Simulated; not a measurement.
# Na_i (void) in CdS (F-43m), charge 0

Wanted: the geometry of Na_i (void) at charge 0 in CdS (F-43m), and the states that it brings. We take a cell of 54 host atoms with 1 Na put in.

Main program and level: unnamed code; plane-wave PAW DFT, r2SCAN; relaxation and single points of a defect supercell.

**1. Starting point**

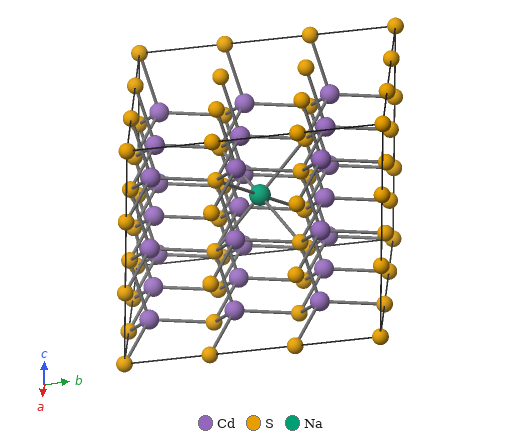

Start, viewed slightly off an axis; cadmium purple, sulfur orange, sodium teal. Bonds to atoms that aren't drawn are left out. Some periodic images of atoms are drawn too.

The cell holds 55 atoms: 27 Cd, 27 S and 1 Na. Cell: a = 12.471 Å, b = 12.471 Å, c = 12.471 Å, α = 60.0°, β = 60.0°, γ = 60.0°. It derives from CdS (space group F-43m). Nearest the centre at fractional (0.083, 0.750, 0.750): Na55 at 0.00 Å, Cd17 at 2.55 Å, Cd13 at 2.55 Å, Cd5 at 2.55 Å, Cd35 at 2.55 Å, S52 at 2.94 Å, S48 at 2.94 Å, S54 at 2.94 Å.

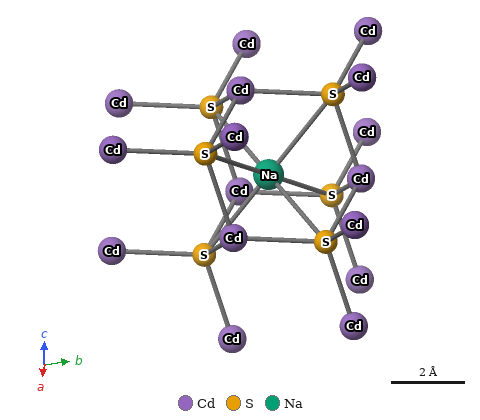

The atoms within 5 Å of the centre.

As a file:

```xyz
55
Lattice="0.0000 8.8180 8.8180 8.8180 0.0000 8.8180 8.8180 8.8180 0.0000" Properties=species:S:1:pos:R:3 pbc="T T T"
Cd    0.0000    0.0000    0.0000
S     4.4090    4.4090    4.4090
Cd    2.9393    2.9393    0.0000
S     7.3484    7.3484    4.4090
Cd    5.8787    5.8787    0.0000
S    10.2877   10.2877    4.4090
Cd    2.9393    0.0000    2.9393
S     7.3484    4.4090    7.3484
Cd    5.8787    2.9393    2.9393
S    10.2877    7.3484    7.3484
Cd    8.8180    5.8787    2.9393
S    13.2270   10.2877    7.3484
Cd    5.8787    0.0000    5.8787
S    10.2877    4.4090   10.2877
Cd    8.8180    2.9393    5.8787
S    13.2270    7.3484   10.2877
Cd   11.7574    5.8787    5.8787
S    16.1664   10.2877   10.2877
Cd    0.0000    2.9393    2.9393
S     4.4090    7.3484    7.3484
Cd    2.9393    5.8787    2.9393
S     7.3484   10.2877    7.3484
Cd    5.8787    8.8180    2.9393
S    10.2877   13.2270    7.3484
Cd    2.9393    2.9393    5.8787
S     7.3484    7.3484   10.2877
Cd    5.8787    5.8787    5.8787
S    10.2877   10.2877   10.2877
Cd    8.8180    8.8180    5.8787
S    13.2270   13.2270   10.2877
Cd    5.8787    2.9393    8.8180
S    10.2877    7.3484   13.2270
Cd    8.8180    5.8787    8.8180
S    13.2270   10.2877   13.2270
Cd   11.7574    8.8180    8.8180
S    16.1664   13.2270   13.2270
Cd    0.0000    5.8787    5.8787
S     4.4090   10.2877   10.2877
Cd    2.9393    8.8180    5.8787
S     7.3484   13.2270   10.2877
Cd    5.8787   11.7574    5.8787
S    10.2877   16.1664   10.2877
Cd    2.9393    5.8787    8.8180
S     7.3484   10.2877   13.2270
Cd    5.8787    8.8180    8.8180
S    10.2877   13.2270   13.2270
Cd    8.8180   11.7574    8.8180
S    13.2270   16.1664   13.2270
Cd    5.8787    5.8787   11.7574
S    10.2877   10.2877   16.1664
Cd    8.8180    8.8180   11.7574
S    13.2270   13.2270   16.1664
Cd   11.7574   11.7574   11.7574
S    16.1664   16.1664   16.1664
Na   13.2270    7.3484    7.3484
```

The host's dielectric constants go in as inputs: 6.49 for the electrons alone, 10.34 with the ions, computed on the host (DFPT, PBEsol, on the r2SCAN cell), and a cell off the functional's own equilibrium shifts the ionic part.

The cell's shortest repeat is 12.5 Å.

The run is spin-polarised, with the moment locked to 1 μB.

**2. Relaxing the atoms, r2SCAN**

Random displacements of about 0.05 Å break the site symmetry at the start, so that the relaxation can reach a distorted minimum if there is one. Forces are taken at one point at (¼, ¼, ¼). The electron count is odd, so at least one spin is unpaired; this run locks the moment at 1 μB.

File q0_M1.relax/input.yaml:

```yaml
crystal:
  lattice:
    - [0.0, 2.93934313, 2.93934313]
    - [2.93934313, 0.0, 2.93934313]
    - [2.93934313, 2.93934313, 0.0]
  atoms:
    - { symbol: Cd, position: [0.0, 0.0, 0.0] }
    - { symbol: S, position: [0.75, 0.75, 0.75] }
  supercell: [3, 3, 3]
  defects: [{ interstitial: { symbol: Na, position: [0.083333, 0.75, 0.75] } }]
basis:
  ecutwfc: 500
  xc_grid: 2
hamiltonian:
  xc: r2scan
  pseudopotentials: { kind: paw, paw: { folder: soft_1 } }
kpoints:
  mp_grid: { grid: [1, 1, 1], shift: [0.25, 0.25, 0.25] }
magnetization:
  spin_polarized: true
  initial_magnetization: 1
  spin_locking: { lock_magnetization: hard }
scf:
  occupations: { method: fixed }
  max_iter: 100
output:
  forces: true
  charged_corrections: { epsilon: 6.49, static_epsilon: 10.34 }
relax:
  f_tol: 0.02
  max_steps: 80
  random_displacement: { amplitude: 0.05, seed: 4784 }
checkpoint:
  write: "../q0_M1.relax.run"
  compress: false
  write_wavefunctions: true
  write_every: 100000
```

Command:

```bash
dft run input.yaml --threads 4 --pin off --max-ram 15073MiB --backend cpu --events-out ev --progress --plain --runs-dir out
```

Numbers of over 12 decimals in the logs are rounded to 6 here.

The program printed:

```text
[... repeated set-up lines and file paths are left out, and long positions are rounded to six places ...]
Warning: This run holds its total moment fixed (magnetization.spin_locking.lock_magnetization: hard) and mixes its density by anderson or broyden (scf.mixing.algorithm, typed or taken by auto). [...]
Engine: dft, aarch64-unknown-linux-gnu
Pseudopotentials: kind: paw
Pseudopotential: Cd, paw, valence charge 20, recommended cutoff 500 eV (meta_gga), soft_1/Cd.paw
Pseudopotential: S, paw, valence charge 6, recommended cutoff 500 eV (meta_gga), soft_1/S.paw
Pseudopotential: Na, paw, valence charge 9, recommended cutoff 500 eV (meta_gga), soft_1/Na.paw
Functional definition: r2SCAN
  parameter k0 = 0.174
  parameter k1 = 0.065
  parameter a1 = 4.9479
  exchange = r2scan_x(k0 = k0, k1 = k1, a1 = a1)
  correlation = r2scan_c
Crystal: 55 atoms, lattice volume = 1371.338 Å³
Basis set: ecut = 500 eV, 34717 PW (Γ), exchange–correlation on 192×192×192 points (8 copies of the dense FFT grid, shifted against one another)
Bands: 428, of which v1, the nominal top of the filled ones, is band 356 counted from 1 (355 counted from 0)
Symmetry: 1 space group operations
k-points: 1
Non-local potential: Cd, projectors of the file, l = 0: 3, l = 1: 2, l = 2: 2, l = 3: 1
Non-local potential: S, projectors of the file, l = 0: 2, l = 1: 2, l = 2: 1
Non-local potential: Na, projectors of the file, l = 0: 3, l = 1: 2, l = 2: 1
PAW form: soft (Blöchl's): semilocal exchange-correlation on the pseudo side does not see the compensation charge
PAW frozen core: Cd, regenerated for the run's functional (the file was generated under x = pbe(κ = 0.804, μ = 0.219515), c = pbe(β = 0.066725))
PAW frozen core: S, regenerated for the run's functional (the file was generated under x = pbe(κ = 0.804, μ = 0.219515), c = pbe(β = 0.066725))
PAW frozen core: Na, regenerated for the run's functional (the file was generated under x = pbe(κ = 0.804, μ = 0.219515), c = pbe(β = 0.066725))
PAW one-centre angular grid: Cd, 590 points (default); XC on 160 Gauss nodes
PAW one-centre angular grid: S, 302 points (default); XC on 160 Gauss nodes
PAW one-centre angular grid: Na, 302 points (default); XC on 317 of its mesh's 2451 points in the sphere
Initial density: superposition of atomic densities (chi_scale 0.1, normalization cell, long waves kept (reshape's long-wave potential 0.17 eV rms))
Starting moments: Σ|m| = 1 μB on 55 of 55 sites
Initial wavefunctions: pseudopotential atomic-orbital guess
Functional: x = r2scan, c = r2scan; τ floored in thin density (d = 2e-4 eV/Å³)
iter 1 solved again at ethr=1.93e-3 eV; its pass at ethr=3.10e-3 eV (dr2=1.37e1 eV) is discarded
SCF iter   1: F=—  HF=-249229.046808 eV  |F-HF|=—  |Δ(HF+E_count)|=         —  Δρ=1.66e-2 (↑1.56e-2 ↓1.66e-2)  dr2=1.38e1  dr2_τ=1.18e-1  dr2_m=7.94e-3  M=1.000 μB ∫|m|=1.000 μB  β_m=1.20  ethr=1.93e-3  ⟨swp⟩=1.0  Hψ=3420  notcnv=0  defer=128
preconditioner: auto → Resta (q_TF=auto, 2.445 Å⁻¹)  ε∞=4.2  [insulator: Δε(μ)=1.106 eV  Ē_g=12.348 eV  n_scr=330 (ndim 8)  ℏωp=22.1 eV  f_vac=0.077  ε∞_Penn≈4.2]
spin=Collinear: Resta preconditioning applied to the charge; magnetization (m = ρ↑ − ρ↓) channel mixes plain (no charge-response kernel on spin).
SCF iter   2: F=—  HF=-249228.164009 eV  |F-HF|=—  |Δ(HF+E_count)|=   8.83e-1  Δρ=1.10e-2 (↑1.10e-2 ↓1.10e-2)  dr2=6.49e0  dr2_τ=8.66e-2  dr2_m=1.51e-4  M=1.000 μB ∫|m|=1.028 μB  β_m=1.20  ethr=1.93e-3  ⟨swp⟩=2.0  Hψ=737  notcnv=0  defer=137  κ⁻¹=1.0e0(r=1)
SCF iter   3: F=—  HF=-249228.243599 eV  |F-HF|=—  |Δ(HF+E_count)|=   7.96e-2  Δρ=4.29e-3 (↑4.29e-3 ↓4.16e-3)  dr2=8.26e-1  dr2_τ=6.01e-3  dr2_m=6.53e-4  M=1.000 μB ∫|m|=1.054 μB  β_m=1.20  ethr=9.13e-4  ⟨swp⟩=3.0  Hψ=1345  notcnv=0  defer=141  κ⁻¹=4.6e-2(r=2)
SCF iter   4: F=—  HF=-249228.303605 eV  |F-HF|=—  |Δ(HF+E_count)|=   6.00e-2  Δρ=2.47e-3 (↑2.41e-3 ↓2.47e-3)  dr2=2.78e-1  dr2_τ=1.45e-3  dr2_m=1.22e-4  M=1.000 μB ∫|m|=1.060 μB  β_m=1.20  ethr=1.16e-4  ⟨swp⟩=2.0  Hψ=925  notcnv=0  defer=141  κ⁻¹=1.7e-2(r=3)
SCF iter   5: F=—  HF=-249228.337796 eV  |F-HF|=—  |Δ(HF+E_count)|=   3.42e-2  Δρ=7.86e-4 (↑7.86e-4 ↓7.76e-4)  dr2=3.42e-2  dr2_τ=1.87e-4  dr2_m=1.38e-4  M=1.000 μB ∫|m|=1.058 μB  β_m=1.20  ethr=3.90e-5  ⟨swp⟩=2.0  Hψ=1227  notcnv=0  defer=141  κ⁻¹=1.0e-3(r=4)
SCF iter   6: F=—  HF=-249228.343625 eV  |F-HF|=—  |Δ(HF+E_count)|=   5.83e-3  Δρ=3.98e-4 (↑3.98e-4 ↓3.81e-4)  dr2=6.61e-3  dr2_τ=8.91e-5  dr2_m=1.87e-4  M=1.000 μB ∫|m|=1.056 μB  β_m=1.20  ethr=4.81e-6  ⟨swp⟩=2.0  Hψ=1227  notcnv=0  defer=141  κ⁻¹=5.6e-4(r=5)
SCF iter   7: F=—  HF=-249228.345270 eV  |F-HF|=—  |Δ(HF+E_count)|=   1.65e-3  Δρ=2.19e-4 (↑2.17e-4 ↓2.19e-4)  dr2=1.89e-3  dr2_τ=3.48e-5  dr2_m=4.71e-6  M=1.000 μB ∫|m|=1.059 μB  β_m=1.20  ethr=9.30e-7  ⟨swp⟩=2.5  Hψ=1206  notcnv=0  defer=141  κ⁻¹=5.2e-5(r=6)
SCF iter   8: F=—  HF=-249228.346452 eV  |F-HF|=—  |Δ(HF+E_count)|=   1.18e-3  Δρ=1.04e-4 (↑8.85e-5 ↓1.04e-4)  dr2=4.05e-4  dr2_τ=4.20e-6  dr2_m=5.90e-6  M=1.000 μB ∫|m|=1.058 μB  β_m=1.20  ethr=2.66e-7  ⟨swp⟩=2.0  Hψ=1225  notcnv=0  defer=141  κ⁻¹=2.2e-5(r=7)
SCF iter   9: F=—  HF=-249228.346595 eV  |F-HF|=—  |Δ(HF+E_count)|=   1.42e-4  Δρ=3.45e-5 (↑3.12e-5 ↓3.45e-5)  dr2=4.27e-5  dr2_τ=8.34e-7  dr2_m=4.70e-7  M=1.000 μB ∫|m|=1.056 μB  β_m=1.20  ethr=5.70e-8  ⟨swp⟩=2.0  Hψ=1186  notcnv=0  defer=141  κ⁻¹=5.6e-6(r=8)
SCF iter  10: F=—  HF=-249228.346610 eV  |F-HF|=—  |Δ(HF+E_count)|=   1.50e-5  Δρ=2.28e-5 (↑2.28e-5 ↓2.21e-5)  dr2=1.48e-5  dr2_τ=4.36e-7  dr2_m=6.69e-8  M=1.000 μB ∫|m|=1.056 μB  β_m=1.20  ethr=1.41e-9  ⟨swp⟩=4.0  Hψ=2114  notcnv=0  κ⁻¹=1.5e-6(r=8)
SCF iter  11: F=-249228.346626 eV  HF=-249228.346625 eV  |F-HF|=8.78e-7  |Δ(HF+E_count)|=   1.57e-5  Δρ=9.17e-6 (↑9.11e-6 ↓9.17e-6)  dr2=2.28e-6  dr2_τ=6.40e-8  dr2_m=5.45e-8  M=1.000 μB ∫|m|=1.056 μB  ethr=1.41e-9  ⟨swp⟩=3.5  Hψ=2191  notcnv=0
SCF 1 converged in 11 iterations: F = -249228.346626 eV  dr2 = 2.28e-6
  greatest PAW one-centre occupation: 1.002 electrons in one spin orbital (limit 2), on the Na atom at site 54 (counted from 0), in its partial waves of l = 0
relax step   1: F+E_penalty+E_count = -249228.34662613 eV  Δ(F+E_penalty+E_count) = +0.000e0 eV  max|allowed force component| = 1.383e0 eV/Å  Δτ_max = 0.0000 Å  (11 SCF iters, dr2 threshold 1.00e-5 eV, accepted)
[... the SCF cycles and remarks between the steps are left out from here to the last step ...]
relax step   2: F+E_penalty+E_count = -249229.69062881 eV  Δ(F+E_penalty+E_count) = -1.344e0 eV  max|allowed force component| = 4.992e-1 eV/Å  Δτ_max = 0.1936 Å  (8 SCF iters, dr2 threshold 1.00e-4 eV, accepted)
relax step   3: F+E_penalty+E_count = -249229.84727610 eV  Δ(F+E_penalty+E_count) = -1.566e-1 eV  max|allowed force component| = 5.489e-2 eV/Å  Δτ_max = 0.1087 Å  (8 SCF iters, dr2 threshold 1.56e-5 eV, accepted)
relax step   4: F+E_penalty+E_count = -249229.84614743 eV  Δ(F+E_penalty+E_count) = +1.129e-3 eV  max|allowed force component| = 6.318e-2 eV/Å  Δτ_max = 0.0171 Å  (10 SCF iters, rejected (line search))
SCF iter   1: F=—  HF=-249229.785388 eV  |F-HF|=—  |Δ(HF+E_count)|=         —  Δρ=3.23e-4 (↑3.17e-4 ↓3.23e-4)  dr2=3.71e-3  dr2_τ=2.94e-2  dr2_m=2.16e-6  M=1.000 μB ∫|m|=1.055 μB  β_m=1.20  ethr=5.59e-6  ⟨swp⟩=5.0  Hψ=2112  notcnv=0  defer=141
SCF iter   2: F=—  HF=-249229.850013 eV  |F-HF|=—  |Δ(HF+E_count)|=   6.46e-2  Δρ=1.85e-4 (↑1.85e-4 ↓1.85e-4)  dr2=7.90e-4  dr2_τ=2.96e-5  dr2_m=9.19e-8  M=1.000 μB ∫|m|=1.055 μB  β_m=1.20  ethr=5.21e-7  ⟨swp⟩=3.0  Hψ=1826  notcnv=0  defer=141  κ⁻¹=1.0e0(r=1)
SCF iter   3: F=—  HF=-249229.850107 eV  |F-HF|=—  |Δ(HF+E_count)|=   9.43e-5  Δρ=1.36e-4 (↑1.35e-4 ↓1.36e-4)  dr2=4.36e-4  dr2_τ=1.37e-5  dr2_m=4.38e-9  M=1.000 μB ∫|m|=1.055 μB  β_m=1.20  ethr=1.11e-7  ⟨swp⟩=1.0  Hψ=728  notcnv=0  defer=141  κ⁻¹=2.1e-3(r=2)
SCF iter   4: F=—  HF=-249229.850252 eV  |F-HF|=—  |Δ(HF+E_count)|=   1.45e-4  Δρ=2.80e-5 (↑2.75e-5 ↓2.80e-5)  dr2=5.62e-5  dr2_τ=2.93e-7  dr2_m=1.68e-8  M=1.000 μB ∫|m|=1.055 μB  β_m=1.20  ethr=6.14e-8  ⟨swp⟩=2.0  Hψ=1435  notcnv=0  defer=128  κ⁻¹=1.1e-4(r=3)
SCF iter   5: F=—  HF=-249229.849625 eV  |F-HF|=—  |Δ(HF+E_count)|=   6.28e-4  Δρ=1.22e-5 (↑1.22e-5 ↓1.18e-5)  dr2=1.44e-5  dr2_τ=7.56e-8  dr2_m=2.10e-8  M=1.000 μB ∫|m|=1.055 μB  β_m=1.20  ethr=7.90e-9  ⟨swp⟩=2.0  Hψ=996  notcnv=0  defer=128  κ⁻¹=6.6e-5(r=4)
SCF iter   6: F=—  HF=-249229.849625 eV  |F-HF|=—  |Δ(HF+E_count)|=   7.42e-7  Δρ=8.29e-6 (↑8.29e-6 ↓7.67e-6)  dr2=1.52e-6  dr2_τ=2.89e-8  dr2_m=1.03e-8  M=1.000 μB ∫|m|=1.055 μB  β_m=1.20  ethr=2.02e-9  ⟨swp⟩=2.0  Hψ=1215  notcnv=0  defer=128  κ⁻¹=9.2e-6(r=5)
SCF iter   7: F=—  HF=-249229.849626 eV  |F-HF|=—  |Δ(HF+E_count)|=   8.48e-7  Δρ=4.66e-6 (↑3.96e-6 ↓4.66e-6)  dr2=5.15e-7  dr2_τ=1.08e-8  dr2_m=1.05e-8  M=1.000 μB ∫|m|=1.055 μB  β_m=1.20  ethr=2.14e-10  ⟨swp⟩=2.0  Hψ=1318  notcnv=0  defer=128  κ⁻¹=6.6e-6(r=6)
SCF iter   8: F=—  HF=-249229.849627 eV  |F-HF|=—  |Δ(HF+E_count)|=   3.45e-7  Δρ=1.13e-6 (↑1.13e-6 ↓1.09e-6)  dr2=7.17e-8  dr2_τ=6.34e-10  dr2_m=7.42e-10  M=1.000 μB ∫|m|=1.055 μB  β_m=1.20  ethr=1.41e-11  ⟨swp⟩=2.0  Hψ=3007  notcnv=0  κ⁻¹=8.5e-7(r=7)
SCF iter   9: F=-249229.849627 eV  HF=-249229.849627 eV  |F-HF|=5.88e-9  |Δ(HF+E_count)|=   2.29e-8  Δρ=6.67e-7 (↑6.66e-7 ↓6.67e-7)  dr2=2.16e-8  dr2_τ=2.64e-10  dr2_m=2.63e-10  M=1.000 μB ∫|m|=1.055 μB  ethr=1.01e-11  ⟨swp⟩=3.0  Hψ=2008  notcnv=0
SCF 5 converged in 9 iterations: F = -249229.849627 eV  dr2 = 2.16e-8
relax step   5: F+E_penalty+E_count = -249229.84962661 eV  Δ(F+E_penalty+E_count) = -2.351e-3 eV  max|allowed force component| = 3.677e-3 eV/Å  Δτ_max = 0.0082 Å  (9 SCF iters, accepted)
NSCF: frozen V_eff on 1 k-points
the band table was solved once a step of the walk had ended and its energy, with any forces and stress, was formed, with the checks that follow a solve (3478 applications of the Hamiltonian). They found nothing against the state; [...]
iter 1 solved again at ethr=3.09e-12 eV; its pass at ethr=3.10e-3 eV (dr2=2.19e-8 eV) is discarded
SCF iter   1: F=—  HF=-249229.849627 eV  |F-HF|=—  |Δ(HF+E_count)|=         —  Δρ=6.67e-7 (↑6.66e-7 ↓6.67e-7)  dr2=2.16e-8  dr2_τ=2.64e-10  dr2_m=2.62e-10  M=1.000 μB ∫|m|=1.055 μB  β_m=1.20  ethr=3.09e-12  ⟨swp⟩=2.0  Hψ=2746  notcnv=0
SCF iter   2: F=-249229.849627 eV  HF=-249229.849627 eV  |F-HF|=7.71e-9  |Δ(HF+E_count)|=   9.37e-9  Δρ=5.05e-7 (↑5.05e-7 ↓4.95e-7)  dr2=1.30e-8  dr2_τ=9.99e-11  dr2_m=2.56e-11  M=1.000 μB ∫|m|=1.055 μB  ethr=3.03e-12  ⟨swp⟩=2.5  Hψ=1576  notcnv=0
SCF 6 converged in 2 iterations: F = -249229.849627 eV  dr2 = 1.30e-8
NSCF: frozen V_eff on 1 k-points
the band table was solved once a step of the walk had ended and its energy, with any forces and stress, was formed, with the checks that follow a solve (2396 applications of the Hamiltonian). They found nothing against the state; [...]
SCF converged after 2 iterations
Stability not checked: this state was not tested for a lower state beside it, because the mixer in use, unlike msr1, does not test its closes by its own steps (another_mixer; see scf.mixing.algorithm and scf.lower_state_search)
Magnetization: 1.0000 μB (356.0000 up, 355.0000 down)
Absolute magnetization: 1.0652 μB (∫|ρ↑−ρ↓|, with the PAW one-centre terms)
Spin contamination: 0.0002 ħ² per cell (⟨S²⟩ above its minimum at these occupations)
Per-site moments (μB) at R_I (Å): [(0.00558176, 1.049312), (0.010625, 1.041778), (0.0056639, 1.047367), [... 52 left out ...]
Free energy (F): -249229.849627 eV
Harris-Foulkes:  -249229.849627 eV  (|F-HF|=7.71e-9)
Internal energy: -249229.849627 eV  (E = F + TS)
E sigma→0 (E₀):  -249229.849627 eV
Fermi energy:    8.362519 (↑ 8.362519, ↓ 6.404772) eV
--- Per-component energies (eV) ---
  E_band       = -14708.297793
  E_kinetic    = 14859.729437
  E_local      = -111009.052711  (includes V_loc(G=0)·N_el)
  E_nonlocal   = 4488.998796
  E_hartree    = 50384.307330
  E_xc         = -6314.187055
  E_vxc        = -8305.703153  (∫ρ·V_xc dr)
  E_paw        = -128249.283725  (= ΣΔE_a)
  E_vpaw       = -16030.447367  (= ΣTr[D̂ρ^β])
  E_aug_tail   = 0.000330  (compensation charges beyond the density's cutoff)
  E_vtau       = 519.561771  (kinetic-family band-sum trace: ∫τ·v_τ [+ j·A + Jᵃ·Aᵃ] dr)
  E_ewald      = -73372.123413
  E_core_change = -18.238617  (= ΣΔE_core)
  E_smearing   = -0.000000  (= −TS)
  E_closure    = -0.000000  (closes the sum)
  Σ components = -249229.849627   (vs F -249229.849627, Δ=0.00e0)
--- Forces (eV/Å), atoms counted from 1 ---
  atom   1  Cd    -0.00286816    -0.00127889    -0.00005704
  atom   2  S      0.00153025    -0.00033475    -0.00037719
  [... 2 atoms left out ...]
  atom   5  Cd    -0.00054284    -0.00337757     0.00258750
  [... 4 atoms left out ...]
  atom  10  S      0.00283480     0.00215117     0.00027412
  [... 1 atom left out ...]
  atom  12  S      0.00034241     0.00050304    -0.00079198
  atom  13  Cd     0.00053309     0.00027641     0.00208509
  [... 3 atoms left out ...]
  atom  17  Cd    -0.00073248     0.00043688    -0.00371590
  [... 17 atoms left out ...]
  atom  35  Cd    -0.00218420     0.00218382     0.00123774
  [... 12 atoms left out ...]
  atom  48  S     -0.00025290    -0.00094098     0.00347296
  [... 3 atoms left out ...]
  atom  52  S      0.00088635    -0.00025114    -0.00018501
  [... 1 atom left out ...]
  atom  54  S     -0.00069504    -0.00141887    -0.00033877
  atom  55  Na    -0.00228822    -0.00298978     0.00071332
  max |Σ_I F_I| component: 2.93e-3 eV/Å
--- Band table (eV) ---
  k-point 0 ↑: bands = ["-97.8858", "-97.8775", "-97.8770", "-97.8766", [... 420 left out ...] "14.0665", "14.1147", "14.1536", "14.1910"]
  k-point 0 ↓: bands = ["-97.8849", "-97.8766", "-97.8761", "-97.8757", [... 420 left out ...] "14.0924", "14.1479", "14.1788", "14.2141"]
--- Relaxed structure (5 steps of the walk, 4 accepted, 0 SCFs on fresh bases) ---
  F+E_penalty+E_count = -249229.84962661 eV   max|allowed force component| = 3.677e-3 eV/Å
  atoms:
    - { symbol: Cd, position: [-0.001077, -0.000898, -0.000820] }
    - { symbol: S, position: [0.250931, 0.249798, 0.249144] }
    [... 2 atoms left out ...]
    - { symbol: Cd, position: [-0.010448, 0.026694, 0.657868] }
    [... 4 atoms left out ...]
    - { symbol: S, position: [0.245376, 0.587726, 0.586743] }
    [... 1 atom left out ...]
    - { symbol: S, position: [0.245094, 0.587407, 0.912735] }
    - { symbol: Cd, position: [-0.010425, 0.657430, 0.026696] }
    [... 3 atoms left out ...]
    - { symbol: Cd, position: [-0.009938, 0.658260, 0.657251] }
    [... 17 atoms left out ...]
    - { symbol: Cd, position: [0.358529, 0.657895, 0.657179] }
    [... 12 atoms left out ...]
    - { symbol: S, position: [0.919606, 0.587561, 0.912834] }
    [... 3 atoms left out ...]
    - { symbol: S, position: [0.919608, 0.913504, 0.587127] }
    [... 1 atom left out ...]
    - { symbol: S, position: [0.919296, 0.913057, 0.913223] }
    - { symbol: Na, position: [0.082088, 0.750284, 0.750269] }
```

Wall time 11 min (4 threads of Arm Neoverse V1, shared host); peak memory 8.3 GiB.

(Continued in part 2 of 2.)

[Logs are printed without paths, hosts, clocks, repeated set-up lines and the standing remarks that a program may print on its own settings, such as how far it seeks lower states.]

[Hosts, paths, dates, database ids (printed as entryN), source tags and the programs' standing remarks are cut or masked in the printed files.]

[A defect's name tells the site on which it was built; relaxed atoms can leave that site.]

[For some hosts the program warned that the k-mesh of the response run may be too coarse for force constants and the static dielectric constant; such warnings are not shown here.]
